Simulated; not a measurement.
## Predicting a coupling of NiO from a short series in U

How does one exchange coupling of NiO follow the Hubbard U? One row of the series is withheld as a test of the fit.

Program: an electronic-structure code. Level of theory: PBEsol with U = 6 eV on Ni d; plane-wave spin-polarised DFT, collinear, default PAW files, exchange couplings from one run's states. Results are calculated unless marked as measured.

In doubt: couplings from runs with rigid moments are approximate, which bears on exchange couplings and what follows from them.

### Step 1. Set-up

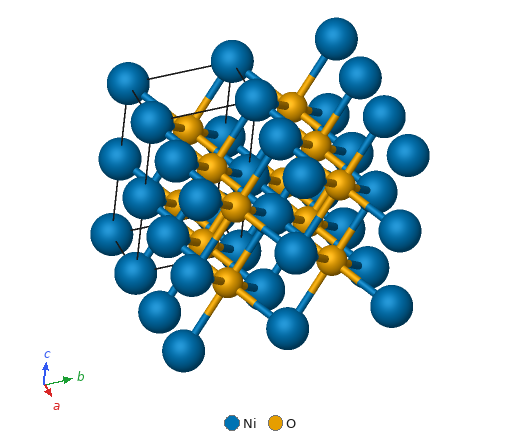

The cell as given, slightly off an axis (nickel blue, oxygen orange). 3×2×1 cells are drawn. Bonds to atoms that aren't drawn are left out. Some periodic images of atoms are drawn too.

### Step 2. The reference run

input.yaml

```yaml
crystal:
  lattice:
    - [0.0, 2.0859016414, 2.0859016414]
    - [2.0859016414, 0.0, 2.0859016414]
    - [4.1718032828, 4.1718032828, 0.0]
  atoms:
    - { symbol: Ni, position: [0.0, 0.0, 0.0], spin: 1.6 }
    - { symbol: Ni, position: [0.0, 0.0, 0.5], spin: -1.6 }
    - { symbol: O, position: [0.5, 0.5, 0.25] }
    - { symbol: O, position: [0.5, 0.5, 0.75] }
magnetization:
  spin_polarized: true
kpoints:
  mp_grid: { grid: [12, 12, 6] }
  band_path:
    path:
      - [0.0, 0.0, 0.0]
      - [0.0, 0.0, -0.5]
      - [0.3125, 0.625, 0.125]
      - [0.3125, 0.6875, 0.5]
      - [0.5, 0.5, 0.5]
      - [0.0, 0.0, 0.0]
      - [0.34375, 0.6875, 0.6875]
    npoints: 11
hamiltonian:
  xc: pbesol
  hubbard:
    sites: [{ species: Ni, l: d, u_eff: 6.0, starting_ns: occupation_matrices }]
    projectors: ortho-atomic
scf:
  occupations: { method: fermi_dirac, width: 0.1 }
  lower_state_search: "off"
output:
  write_bands: true
  eigenstates:
    nscf_kmesh: { grid: [14, 14, 7] }
    top_band: c36
    exchange_couplings: { magnetic: [{ species: Ni }], moments: rigid }
checkpoint:
  read: ground.run
```

Command:

```bash
> dft run input.yaml --threads 4 --pin off --max-ram 8192MiB --backend cpu --events-out ev --progress --plain --runs-dir out
```

Numbers of over 12 decimals in the logs are rounded to 6 here.

The log of the run:

```text
[...]
k-point 1 ↑: bands = [... 20 lower, 11.6337, 11.6337, 12.4748, 12.4748, 16.5687, 16.8618, 16.8618, 19.8682, ... 3 higher]
  k-point 2 ↑: bands = [... 20 lower, 11.4045, 11.4045, 12.8451, 12.8451, 16.7426, 16.7426, 17.6912, 19.5986, ... 3 higher]
  k-point 97 ↓: bands = [... 20 lower, 10.9055, 11.0904, 11.7818, 12.0777, 16.6933, 16.8522, 23.1121, 23.2935, ... 3 higher]
Occupation matrices written to <dir>
[key lines of the parts left out:]
SCF converged after 16 iterations
Magnetization: 0.0000 μB (24.0000 up, 24.0000 down)
Free energy (F): -12726.554707 eV
Fermi energy:    14.511585 eV
```

The job ended after 27 s (4 threads of Arm Neoverse V1, shared host; peak memory 0.7 GiB; 1.7 min of CPU time).

The state is antiferromagnetic, the couplings are taken by the formula for rigid moments, and E = −Σ J_ij e_i·e_j over ordered pairs of unit vectors. The series follows the Ni–Ni pairs at 4.17 Å that are the strongest in this run. The other runs read the same saved state with another U_eff and converge it again.

### Step 3. The series

| U (eV) | J (meV) | mean-field temperature (K) | largest moment (μB) | cheapest rotation on the mesh | gap |
| --- | --- | --- | --- | --- | --- |
| 0 | -13.85 | 743 | 1.31 | not negative | open |
| 3.6 | ? | ? | ? | ? | ? |
| 6 | -9.653 | 441 | 1.64 | not negative | open |
| 8.4 | -6.733 | 301 | 1.71 | not negative | open |

The cheapest rotation is the lowest energy of a small turn of the moments; a negative one marks a state that is not the lowest by its couplings. Wanted: J at U = 3.6 eV.

### Step 4. The fit

As a first guess: antiferromagnetic exchange by virtual hops, direct or through an anion, goes as t²/(U + Δ) in its simplest form, with a hopping t and an offset Δ that U does not change. Then 1/|J| is a straight line in U: 1/|J| = a + b U.

| x = U | y = 1/\|J\| | x − x̄ | y − ȳ | fit |
| --- | --- | --- | --- | --- |
| 0 | 0.07220 | -4.8 | -0.0359 | 0.06805 |
| 6 | 0.1036 | 1.20 | -0.00451 | 0.1181 |
| 8.4 | 0.1485 | 3.60 | 0.0404 | 0.1381 |

With x̄ = 4.8 and ȳ = 0.1081, least squares gives b = Σ(x − x̄)(y − ȳ)/Σ(x − x̄)² = 0.008345 and a = ȳ − b x̄ = 0.06805. At x = 3.6 the line gives y = 0.09809, so J = -10.2 meV.

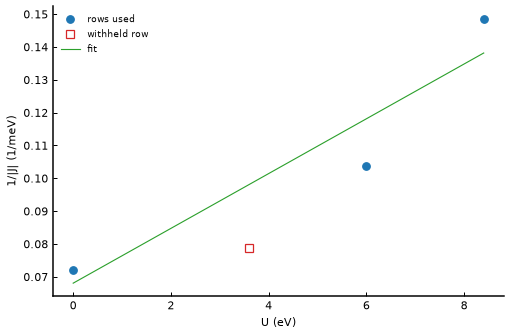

The straight-line fit, with the withheld run beside it.

### Step 5. Results

```json
{
  "J predicted by the fit": "-10.2 meV",
  "J of the withheld run": "-12.7 meV",
  "mean-field temperature of the withheld run": "601 K",
  "largest moment of the withheld run": "1.56 μB",
  "its cheapest rotation and gap": "not negative, open"
}
```

The fit predicts -10.2 meV, and the withheld run gave -12.7 meV: a miss of 20 %. The line holds the rows used within 13 % of J, so the simple law is only rough over this range. No offset Δ is read from this fit. A straight line in J itself holds these rows as well or better (within 6 %), so the series does not single out the hopping form. In 3 of the 4 runs the program gave no Tyablikov temperature (mean unsettled). At constrained moments the reference run gives -9.29 meV for these pairs.

To bear in mind: Couplings at rigid moments can miss size and sign. Temperatures are mean-field values for classical spins, which lie above the model's own transition. Against total energies, these couplings put the other orders at 116 meV («ferro +», self-consistent 117) and 116 meV («antiferro q=(0,1/2,1/2) +−», self-consistent 130) a magnetic atom above «antiferro q=(0,0,1/2) +−» (free energies at a smearing of 0.1 eV; pairs out to 8.8 Å, the last 1 Å of which moves the sums by up to 0.17 meV; q in fractions of the reciprocal vectors of the smallest cell). The cell is a database entry; whether it is the phase that this substance takes at low temperature was not checked, so the results belong to this structure alone. The program's own search for lower states was off in the run that this rests on.

[Logs and program files are shortened in this print: banners, set-up blocks, solver, clock and traceback lines can be left out without a mark of their own.]

[Logs are printed without paths, hosts, clocks, repeated set-up lines and the standing remarks that a program may print on its own settings, such as how far it seeks lower states.]

[Hosts, paths, dates, database ids (printed as entryN), source tags and the programs' standing remarks are cut or masked in the printed files.]

[Where a cell is said to come from a database of computed structures, the database is the Materials Project.]
